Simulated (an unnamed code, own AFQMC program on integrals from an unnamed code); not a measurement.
# CHN (triplet): AFQMC on the coupled-cluster ladder, cc-pVDZ

Aim: compute CHN (triplet) with auxiliary-field quantum Monte Carlo on the same integrals as coupled cluster, and set the energies side by side.

Method: cc-pVDZ, frozen cores; program: unnamed code, Gaussian basis, and an in-house AFQMC program on its integrals; all values are calculated.

To be run: PBE (unrestricted); r2SCAN (unrestricted); PBE0 (unrestricted); B3LYP (unrestricted); wB97M-V (unrestricted); B2PLYP (unrestricted); CCSD(T) on UHF; CCSDT(Q) on UHF; CCSD(T) on UHF; CCSD(T) on UHF; PBE (unrestricted); r2SCAN (unrestricted); PBE0 (unrestricted); B3LYP (unrestricted); wB97M-V (unrestricted); B2PLYP (unrestricted); Phaseless AFQMC, CISD trial on UHF; Phaseless AFQMC, single-determinant trial on UHF; Free-projection AFQMC, CISD trial on UHF.

2 further runs of the same task are left out: 2 that didn't finish.

**1. The geometry**

The geometry is a PBE0/def2-TZVP stationary point (not a proven minimum).

3 atoms, charge 0, spin multiplicity 3.

Atoms are counted from 1 here; the program's logs count them from 0.

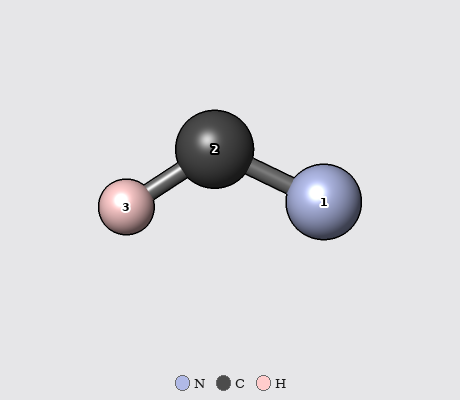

The structure; nitrogen light blue, carbon dark grey, hydrogen pink; atoms are numbered from 1 in the order of the file.

**2. PBE (unrestricted)**

in.yaml

```yaml
crystal:
  periodic: [false, false, false]
  atoms:
    - {symbol: N, position_ang: [0.000000, 0.079164, 0.632274]}
    - {symbol: C, position_ang: [0.000000, -0.149608, -0.623475]}
    - {symbol: H, position_ang: [0.000000, 0.682652, -1.356932]}
basis:
  gaussian: {orbitals: cc-pVDZ}
magnetization: {spin_polarized: true, initial_magnetization: 2}
hamiltonian: {xc: {name: PBE}}
output: {orbitals: {seedname: orbitals}}
```

On the command line:

```console
> dft run in.yaml --threads 1 --pin off --events-out ev --progress --plain --max-ram 8192MiB --backend cpu
```

What it wrote:

```text
Functional definition: PBE
  name "PBE"
  cite "Perdew, Burke & Ernzerhof, Phys. Rev. Lett. 77, 3865 (1996) doi:10.1103/PhysRevLett.77.3865"
  parent pbe
  parameter kappa = 0.804
  parameter beta = 0.06672455060314922
  exchange = pbe_x(kappa = kappa, mu = beta*pi^2/3)
  correlation = pbe_c(beta = beta)
313 factors; integrals over basis functions are off by at most 1.3e-3 eV
mean field evaluation 1: about -2533.0812 eV, gradient 1.7e1 eV
mean field evaluation 2: about -2530.5361 eV, gradient 2.8e1 eV
mean field evaluation 4: about -2534.5933 eV, gradient 1.0e0 eV
mean field evaluation 8: about -2534.5990 eV, gradient 4.0e-2 eV
mean field evaluation 16: about -2533.4807 eV, gradient 5.2e0 eV
mean field -2534.59897266 eV, -93.1447942323 hartree, gradient 2.1e-5 eV, S^2 2.002220; 4 other end points of the search recorded, 0 dependent functions left out
reference -2534.59898841 eV, -93.1447948111 hartree; 8, 6 occupied and 25, 27 virtual orbitals, 313 factors
Total energy: -2534.59898841 eV, -93.1447948111 hartree
```

It took 0.72 s on 1 thread of AMD EPYC 7R13 (Zen 3), shared host; peak memory 0.73 GiB.

From the report: ⟨S²⟩ of the determinant 2.002 (pure triplet: 2.00).

**3. r2SCAN (unrestricted)**

Edit in.yaml of step 2 so:

```diff
@@ -9,3 +9,2 @@
 magnetization: {spin_polarized: true, initial_magnetization: 2}
-hamiltonian: {xc: {name: PBE}}
-output: {orbitals: {seedname: orbitals}}
+hamiltonian: {xc: {name: r2SCAN}}
```

The command is unchanged.

What it wrote:

```text
Functional definition: r2SCAN
  name "r2SCAN"
  cite "Furness, Kaplan, Ning, Perdew & Sun, J. Phys. Chem. Lett. 11, 8208 (2020) doi:10.1021/acs.jpclett.0c02405"
  cite "Furness, Kaplan, Ning, Perdew & Sun, J. Phys. Chem. Lett. 11, 9248 (2020) doi:10.1021/acs.jpclett.0c03077"
  parent r2scan
  parameter k0 = 0.174
  parameter k1 = 0.065
  parameter a1 = 4.9479
  exchange = r2scan_x(k0 = k0, k1 = k1, a1 = a1)
  correlation = r2scan_c
313 factors; integrals over basis functions are off by at most 1.3e-3 eV
mean field evaluation 1: about -2535.2250 eV, gradient 1.5e1 eV
mean field evaluation 2: about -2534.1286 eV, gradient 2.1e1 eV
mean field evaluation 4: about -2536.4166 eV, gradient 8.1e-1 eV
mean field evaluation 8: about -2536.4226 eV, gradient 4.1e-2 eV
mean field evaluation 16: about -2536.4226 eV, gradient 1.3e-4 eV
mean field -2536.42259507 eV, -93.2118111200 hartree, gradient 2.4e-5 eV, S^2 2.004328; 1 other end points of the search recorded, 0 dependent functions left out
reference -2536.42260001 eV, -93.2118113015 hartree; 8, 6 occupied and 25, 27 virtual orbitals, 313 factors
Total energy: -2536.42260001 eV, -93.2118113015 hartree
```

It took 1 s on 1 thread of AMD EPYC 7R13 (Zen 3), shared host; peak memory 0.73 GiB.

From the report: ⟨S²⟩ of the determinant 2.004 (pure triplet: 2.00).

**4. PBE0 (unrestricted)**

Edit in.yaml of step 3 so:

```diff
@@ -9,2 +9,3 @@
 magnetization: {spin_polarized: true, initial_magnetization: 2}
-hamiltonian: {xc: {name: r2SCAN}}
+hamiltonian: {xc: {name: PBE0}}
+output: {orbitals: {seedname: orbitals}}
```

Launched as before.

What it wrote:

```text
Functional definition: PBE0
  name "PBE0"
  cite "Adamo & Barone, J. Chem. Phys. 110, 6158 (1999) doi:10.1063/1.478522"
  cite "Perdew, Burke & Ernzerhof, Phys. Rev. Lett. 77, 3865 (1996) doi:10.1103/PhysRevLett.77.3865"
  parent pbe
  parameter a = 0.25
  parameter kappa = 0.804
  parameter beta = 0.06672455060314922
  exchange = (1 - a)*pbe_x(kappa = kappa, mu = beta*pi^2/3) + a*exact_x
  correlation = pbe_c(beta = beta)
313 factors; integrals over basis functions are off by at most 1.3e-3 eV
mean field evaluation 1: about -2533.8192 eV, gradient 1.3e1 eV
mean field evaluation 2: about -2533.5837 eV, gradient 1.5e1 eV
mean field evaluation 4: about -2534.7181 eV, gradient 7.0e-1 eV
mean field evaluation 8: about -2534.7309 eV, gradient 5.0e-2 eV
mean field evaluation 16: about -2534.7310 eV, gradient 4.3e-5 eV
mean field -2534.73097299 eV, -93.1496451550 hartree, gradient 2.6e-5 eV, S^2 2.002944; 1 other end points of the search recorded, 0 dependent functions left out
reference -2534.73098526 eV, -93.1496456058 hartree; 8, 6 occupied and 25, 27 virtual orbitals, 313 factors
Total energy: -2534.73098526 eV, -93.1496456058 hartree
```

Run time: 0.58 s. Hardware: 1 thread of AMD EPYC 7R13 (Zen 3), shared host; peak memory 0.73 GiB.

From the report: ⟨S²⟩ of the determinant 2.003 (pure triplet: 2.00).

**5. B3LYP (unrestricted)**

Edit in.yaml of step 4 so:

```diff
@@ -9,3 +9,2 @@
 magnetization: {spin_polarized: true, initial_magnetization: 2}
-hamiltonian: {xc: {name: PBE0}}
-output: {orbitals: {seedname: orbitals}}
+hamiltonian: {xc: {name: B3LYP}}
```

The command is unchanged.

What it wrote (excerpt; [...] marks lines left out):

```text
Functional definition: B3LYP
  name "B3LYP"
  cite "Stephens, Devlin, Chabalowski & Frisch, J. Phys. Chem. 98, 11623 (1994) doi:10.1021/j100096a001"
  cite "Becke, Phys. Rev. A 38, 3098 (1988) doi:10.1103/PhysRevA.38.3098"
  cite "Lee, Yang & Parr, Phys. Rev. B 37, 785 (1988) doi:10.1103/PhysRevB.37.785"
  cite "Vosko, Wilk & Nusair, Can. J. Phys. 58, 1200 (1980) doi:10.1139/p80-159"
[...]
313 factors; integrals over basis functions are off by at most 1.3e-3 eV
[...]
mean field -2537.76067012 eV, -93.2609844708 hartree, gradient 1.9e-5 eV, S^2 2.002731; 1 other end points of the search recorded, 0 dependent functions left out
reference -2537.76079493 eV, -93.2609890578 hartree; 8, 6 occupied and 25, 27 virtual orbitals, 313 factors
Total energy: -2537.76079493 eV, -93.2609890578 hartree
```

Run time: 0.55 s. Hardware: 1 thread of AMD EPYC 7R13 (Zen 3), shared host; peak memory 0.73 GiB.

From the report: ⟨S²⟩ of the determinant 2.003 (pure triplet: 2.00).

**6. wB97M-V (unrestricted)**

Edit in.yaml of step 5 so:

```diff
@@ -9,2 +9,3 @@
 magnetization: {spin_polarized: true, initial_magnetization: 2}
-hamiltonian: {xc: {name: B3LYP}}
+hamiltonian: {xc: {name: wB97M-V}}
+output: {orbitals: {seedname: orbitals}}
```

The command is unchanged.

What it wrote (excerpt; [...] marks lines left out):

```text
Functional definition: wB97M-V
  name "wB97M-V"
  cite "Mardirossian & Head-Gordon, J. Chem. Phys. 144, 214110 (2016) doi:10.1063/1.4952647"
  cite "Becke, J. Chem. Phys. 107, 8554 (1997) doi:10.1063/1.475007"
  cite "Vydrov & Van Voorhis, J. Chem. Phys. 133, 244103 (2010) doi:10.1063/1.3521275"
  # Of w^i u^j: cxij and so on, Table III.
[...]
  gx(w, u) = 1 - cx + cx01*u + cx10*w
  gss(w, u) = css00 + css04*u^4 + css10*w + css20*w^2 + css43*w^4*u^3
  gos(w, u) = cos00 + cos10*w + (cos20 + cos21*u)*w^2 + (cos60 + cos61*u)*w^6
[...]
      + integral(e_c_pw_mod_opposite_spin*gos(b97_w_opposite, b97_u_opposite)) + vv10(b, c)
313 factors; integrals over basis functions are off by at most 1.3e-3 eV
89 factors; integrals over basis functions are off by at most 6.1e-6 eV
[...]
mean field -2536.67026574 eV, -93.2209128491 hartree, gradient 1.8e-5 eV, S^2 2.002114; 1 other end points of the search recorded, 0 dependent functions left out
reference -2536.67028504 eV, -93.2209135582 hartree; 8, 6 occupied and 25, 27 virtual orbitals, 313 factors
Total energy: -2536.67028504 eV, -93.2209135582 hartree
```

Run time: 1.8 s. Hardware: 1 thread of AMD EPYC 7R13 (Zen 3), shared host; peak memory 0.73 GiB.

From the report: ⟨S²⟩ of the determinant 2.002 (pure triplet: 2.00).

**7. B2PLYP (unrestricted)**

Edit in.yaml of step 6 so:

```diff
@@ -9,3 +9,3 @@
 magnetization: {spin_polarized: true, initial_magnetization: 2}
-hamiltonian: {xc: {name: wB97M-V}}
-output: {orbitals: {seedname: orbitals}}
+hamiltonian: {xc: {name: B2PLYP}}
+correlation: {electrons: outside_noble_gas}
```

Same command.

What it wrote (excerpt; [...] marks lines left out):

```text
Functional definition: B2PLYP
  name "B2PLYP"
  cite "Grimme, J. Chem. Phys. 124, 034108 (2006) doi:10.1063/1.2148954"
  cite "Becke, Phys. Rev. A 38, 3098 (1988) doi:10.1103/PhysRevA.38.3098"
  cite "Lee, Yang & Parr, Phys. Rev. B 37, 785 (1988) doi:10.1103/PhysRevB.37.785"
[...]
313 factors; integrals over basis functions are off by at most 1.3e-3 eV
[...]
mean field -2533.10813175 eV, -93.0900068396 hartree, gradient 3.6e-6 eV, S^2 2.004106; 2 other end points of the search recorded, 0 dependent functions left out
2 core orbitals not correlated: weight in the atoms' cores, before any rotation towards them, 1.000 or more for the frozen orbitals, at most 0.000 for the correlated occupied ones
reference -2533.10821325 eV, -93.0900098345 hartree; 6, 4 occupied and 25, 27 virtual orbitals, 313 factors
second order -7.80200145 eV of doubles, -0.00000000 eV of singles
Total energy: -2535.21475364 eV, -93.1674237660 hartree
```

Run time: 0.7 s. Hardware: 1 thread of AMD EPYC 7R13 (Zen 3), shared host; peak memory 0.73 GiB.

From the report: ⟨S²⟩ of the determinant 2.004 (pure triplet: 2.00).

**8. CCSD(T) on UHF**

Edit in.yaml of step 7 so:

```diff
@@ -9,3 +9,2 @@
 magnetization: {spin_polarized: true, initial_magnetization: 2}
-hamiltonian: {xc: {name: B2PLYP}}
-correlation: {electrons: outside_noble_gas}
+correlation: {method: ccsd_t, electrons: outside_noble_gas, hamiltonian_folder: ham}
```

On the command line:

```console
> dft run in.yaml --threads 1 --pin off --events-out ev --progress --plain --max-ram 24576MiB --backend cuda --devices 0, --max-vram 18GiB
```

What it wrote (excerpt; [...] marks lines left out):

```text
Functional definition: HF
  name "HF"
  cite "Fock, Z. Phys. 61, 126 (1930) doi:10.1007/BF01340294"
  parent pbe
[...]
313 factors; integrals over basis functions are off by at most 1.3e-3 eV
[...]
mean field -2523.93158367 eV, -92.7527749176 hartree, gradient 2.0e-6 eV, S^2 2.066156; 14 other end points of the search recorded, 0 dependent functions left out
determinant -2523.93158367 eV, -92.7527749176 hartree, with singles and doubles -2530.87490162 eV, -93.0079371460 hartree
determinant -2523.04980832 eV, -92.7203702711 hartree, with singles and doubles -2529.88229969 eV, -92.9714596977 hartree
determinant -2521.98538692 eV, -92.6812535061 hartree, with singles and doubles -2528.96125224 eV, -92.9376118282 hartree
determinant -2521.79399141 eV, -92.6742198510 hartree, with singles and doubles -2529.04257897 eV, -92.9406005306 hartree
determinant -2521.43956614 eV, -92.6611949624 hartree, with singles and doubles -2528.71741427 eV, -92.9286509482 hartree
determinant -2521.31001957 eV, -92.6564342138 hartree, with singles and doubles -2528.12754747 eV, -92.9069737432 hartree
2 core orbitals not correlated: weight in the atoms' cores, before any rotation towards them, 1.000 or more for the frozen orbitals, at most 0.000 for the correlated occupied ones
reference -2523.93158367 eV, -92.7527749176 hartree; 6, 4 occupied and 25, 27 virtual orbitals, 313 factors
second order -6.01675130 eV of doubles, -0.00000000 eV of singles
cycle   1  -6.94593112 eV  change   -2.6e-3 eV  update   5.4e-3
[...]
cycle  12  -6.96016371 eV  change    4.0e-6 eV  update   5.5e-6
perturbative correction -0.26668760 eV, -0.0098005886 hartree
Total energy: -2531.15843498 eV, -93.0183568048 hartree
```

Wall time 16 s (1 × NVIDIA H100 80GB HBM3 with 1 thread of AMD EPYC 7R13 (Zen 3), shared host); peak host memory 0.79 GiB.

From the report: ⟨S²⟩ of the determinant 2.066 (pure triplet: 2.00); correlation -7.2269 eV; T1 0.044; largest double amplitude 0.15.

This run also writes the integrals to the folder ham.

**9. CCSDT(Q) on UHF**

Edit in.yaml of step 8 so:

```diff
@@ -9,2 +9,2 @@
 magnetization: {spin_polarized: true, initial_magnetization: 2}
-correlation: {method: ccsd_t, electrons: outside_noble_gas, hamiltonian_folder: ham}
+correlation: {method: ccsdt_q, electrons: outside_noble_gas}
```

Launched as before.

What it wrote (excerpt; [...] marks lines left out):

```text
Functional definition: HF
  name "HF"
  cite "Fock, Z. Phys. 61, 126 (1930) doi:10.1007/BF01340294"
  parent pbe
[...]
595 factors; integrals over basis functions are off by at most 1.5e-7 eV
[...]
mean field -2523.93160533 eV, -92.7527757136 hartree, gradient 2.1e-6 eV, S^2 2.066160; 14 other end points of the search recorded, 0 dependent functions left out
determinant -2523.93160533 eV, -92.7527757136 hartree, with singles and doubles -2530.87491471 eV, -93.0079376271 hartree
determinant -2523.04983350 eV, -92.7203711966 hartree, with singles and doubles -2529.88232294 eV, -92.9714605524 hartree
determinant -2521.98541241 eV, -92.6812544430 hartree, with singles and doubles -2528.96126546 eV, -92.9376123140 hartree
determinant -2521.79401297 eV, -92.6742206432 hartree, with singles and doubles -2529.04259628 eV, -92.9406011667 hartree
determinant -2521.43959330 eV, -92.6611959607 hartree, with singles and doubles -2528.71743579 eV, -92.9286517390 hartree
determinant -2521.31005084 eV, -92.6564353629 hartree, with singles and doubles -2528.12757264 eV, -92.9069746683 hartree
2 core orbitals not correlated: weight in the atoms' cores, before any rotation towards them, 1.000 or more for the frozen orbitals, at most 0.000 for the correlated occupied ones
reference -2523.93160533 eV, -92.7527757136 hartree; 6, 4 occupied and 25, 27 virtual orbitals, 595 factors
second order -6.01675012 eV of doubles, -0.00000000 eV of singles
cycle   1  -6.47753654 eV  change   -4.6e-1 eV  update   8.5e-2
[...]
cycle  29  -7.30365068 eV  change   -4.1e-7 eV  update   1.6e-7
perturbative correction -0.02991874 eV, -0.0010994934 hartree
Total energy: -2531.26517475 eV, -93.0222794191 hartree
```

Wall time 21 s (1 × NVIDIA H100 80GB HBM3 with 1 thread of AMD EPYC 7R13 (Zen 3), shared host); peak host memory 0.81 GiB.

From the report: ⟨S²⟩ of the determinant 2.066 (pure triplet: 2.00); correlation -7.3336 eV; T1 0.045; largest double amplitude 0.25.

**10. CCSD(T) on UHF**

Edit in.yaml of step 9 so:

```diff
@@ -7,4 +7,4 @@
 basis:
-  gaussian: {orbitals: cc-pVDZ}
+  gaussian: {orbitals: def2-TZVPP}
 magnetization: {spin_polarized: true, initial_magnetization: 2}
-correlation: {method: ccsdt_q, electrons: outside_noble_gas}
+correlation: {method: ccsd_t, electrons: outside_noble_gas}
```

Same command.

What it wrote (excerpt; [...] marks lines left out):

```text
Functional definition: HF
  name "HF"
  cite "Fock, Z. Phys. 61, 126 (1930) doi:10.1007/BF01340294"
  parent pbe
[...]
468 factors; integrals over basis functions are off by at most 1.2e-3 eV
[...]
mean field -2524.68392556 eV, -92.7804229722 hartree, gradient 4.7e-6 eV, S^2 2.073184; 16 other end points of the search recorded, 0 dependent functions left out
determinant -2524.68392556 eV, -92.7804229722 hartree, with singles and doubles -2533.06868341 eV, -93.0885571396 hartree
determinant -2523.81124016 eV, -92.7483523753 hartree, with singles and doubles -2532.18006241 eV, -93.0559009204 hartree
determinant -2522.97807718 eV, -92.7177342005 hartree, with singles and doubles -2531.11127474 eV, -93.0166236979 hartree
determinant -2522.75597244 eV, -92.7095720019 hartree, with singles and doubles -2531.17308763 eV, -93.0188952798 hartree
determinant -2522.55862171 eV, -92.7023194960 hartree, with singles and doubles -2531.27680622 eV, -93.0227068674 hartree
determinant -2522.20975799 eV, -92.6894989909 hartree, with singles and doubles -2530.92376755 eV, -93.0097329356 hartree
determinant -2522.08137495 eV, -92.6847810014 hartree, with singles and doubles -2530.40791266 eV, -92.9907756182 hartree
2 core orbitals not correlated: weight in the atoms' cores, before any rotation towards them, 1.000 or more for the frozen orbitals, at most 0.000 for the correlated occupied ones
reference -2524.68392556 eV, -92.7804229722 hartree; 6, 4 occupied and 68, 70 virtual orbitals, 468 factors
second order -7.49228871 eV of doubles, -0.00000000 eV of singles
cycle   1  -8.30258293 eV  change   -6.9e-1 eV  update   2.2e-2
[...]
cycle  14  -8.34135734 eV  change   -2.0e-7 eV  update   5.4e-6
perturbative correction -0.39859698 eV, -0.0146481690 hartree
Total energy: -2533.42387989 eV, -93.1016103694 hartree
```

Run time: 43 s. Hardware: 1 × NVIDIA H100 80GB HBM3 with 1 thread of AMD EPYC 7R13 (Zen 3), shared host; peak host memory 0.81 GiB.

From the report: ⟨S²⟩ of the determinant 2.073 (pure triplet: 2.00); correlation -8.7400 eV; T1 0.044; largest double amplitude 0.12.

**11. CCSD(T) on UHF**

Edit in.yaml of step 10 so:

```diff
@@ -7,3 +7,3 @@
 basis:
-  gaussian: {orbitals: def2-TZVPP}
+  gaussian: {orbitals: "def2-QZVPP.json"}
 magnetization: {spin_polarized: true, initial_magnetization: 2}
```

The command is unchanged.

What it wrote (excerpt; [...] marks lines left out):

```text
Functional definition: HF
  name "HF"
  cite "Fock, Z. Phys. 61, 126 (1930) doi:10.1007/BF01340294"
  parent pbe
[...]
881 factors; integrals over basis functions are off by at most 1.0e-3 eV
[...]
mean field -2524.79254577 eV, -92.7844146911 hartree, gradient 2.2e-6 eV, S^2 2.074323; 16 other end points of the search recorded, 0 dependent functions left out
determinant -2524.79254577 eV, -92.7844146911 hartree, with singles and doubles -2533.73822676 eV, -93.1131624038 hartree
determinant -2523.92078786 eV, -92.7523781791 hartree, with singles and doubles -2532.85986695 eV, -93.0808832762 hartree
determinant -2523.09211440 eV, -92.7219249911 hartree, with singles and doubles -2531.76705139 eV, -93.0407230453 hartree
determinant -2522.86877177 eV, -92.7137173006 hartree, with singles and doubles -2531.83016014 eV, -93.0430422491 hartree
determinant -2522.67066751 eV, -92.7064371035 hartree, with singles and doubles -2531.95259466 eV, -93.0475416347 hartree
determinant -2522.32095697 eV, -92.6935854782 hartree, with singles and doubles -2531.58318055 eV, -93.0339659163 hartree
determinant -2522.19971619 eV, -92.6891299618 hartree, with singles and doubles -2531.09647406 eV, -93.0160797828 hartree
2 core orbitals not correlated: weight in the atoms' cores, before any rotation towards them, 1.000 or more for the frozen orbitals, at most 0.000 for the correlated occupied ones
reference -2524.79254577 eV, -92.7844146911 hartree; 6, 4 occupied and 136, 138 virtual orbitals, 881 factors
second order -8.04880514 eV of doubles, -0.00000000 eV of singles
cycle   1  -8.75207265 eV  change   -8.9e-1 eV  update   2.3e-2
[...]
cycle  13  -8.79818133 eV  change   -6.6e-7 eV  update   1.0e-5
perturbative correction -0.43734727 eV, -0.0160722156 hartree
Total energy: -2534.02807436 eV, -93.1238141070 hartree
```

Wall time 62 s (1 × NVIDIA H100 80GB HBM3 with 1 thread of AMD EPYC 7R13 (Zen 3), shared host); peak host memory 0.88 GiB.

From the report: ⟨S²⟩ of the determinant 2.074 (pure triplet: 2.00); correlation -9.2355 eV; T1 0.044; largest double amplitude 0.10.

**12. PBE (unrestricted)**

Edit in.yaml of step 11 so:

```diff
@@ -7,4 +7,5 @@
 basis:
-  gaussian: {orbitals: "def2-QZVPP.json"}
+  gaussian: {orbitals: def2-TZVP}
 magnetization: {spin_polarized: true, initial_magnetization: 2}
-correlation: {method: ccsd_t, electrons: outside_noble_gas}
+hamiltonian: {xc: {name: PBE}}
+output: {orbitals: {seedname: orbitals}}
```

On the command line:

```console
> dft run in.yaml --threads 1 --pin off --events-out ev --progress --plain --max-ram 8192MiB --backend cpu
```

What it wrote:

```text
Functional definition: PBE
  name "PBE"
  cite "Perdew, Burke & Ernzerhof, Phys. Rev. Lett. 77, 3865 (1996) doi:10.1103/PhysRevLett.77.3865"
  parent pbe
  parameter kappa = 0.804
  parameter beta = 0.06672455060314922
  exchange = pbe_x(kappa = kappa, mu = beta*pi^2/3)
  correlation = pbe_c(beta = beta)
379 factors; their error is unknown
mean field evaluation 1: about -2533.0316 eV, gradient 2.3e1 eV
mean field evaluation 2: about -2528.4677 eV, gradient 3.7e1 eV
mean field evaluation 4: about -2535.4169 eV, gradient 1.6e0 eV
mean field evaluation 8: about -2535.4229 eV, gradient 4.4e-2 eV
mean field evaluation 16: about -2535.4229 eV, gradient 6.9e-5 eV
mean field evaluation 32: about -2534.5012 eV, gradient 7.3e-6 eV
mean field -2535.42289121 eV, -93.1750726806 hartree, gradient 5.6e-6 eV, S^2 2.003096; 4 other end points of the search recorded, 0 dependent functions left out
reference -2535.42291840 eV, -93.1750736797 hartree; 8, 6 occupied and 60, 62 virtual orbitals, 379 factors
Total energy: -2535.42291840 eV, -93.1750736797 hartree
```

Wall time 1.4 s (1 thread of AMD EPYC 7R13 (Zen 3), shared host); peak memory 0.73 GiB.

From the report: ⟨S²⟩ of the determinant 2.003 (pure triplet: 2.00).

(Continued in part 2 of 2.)
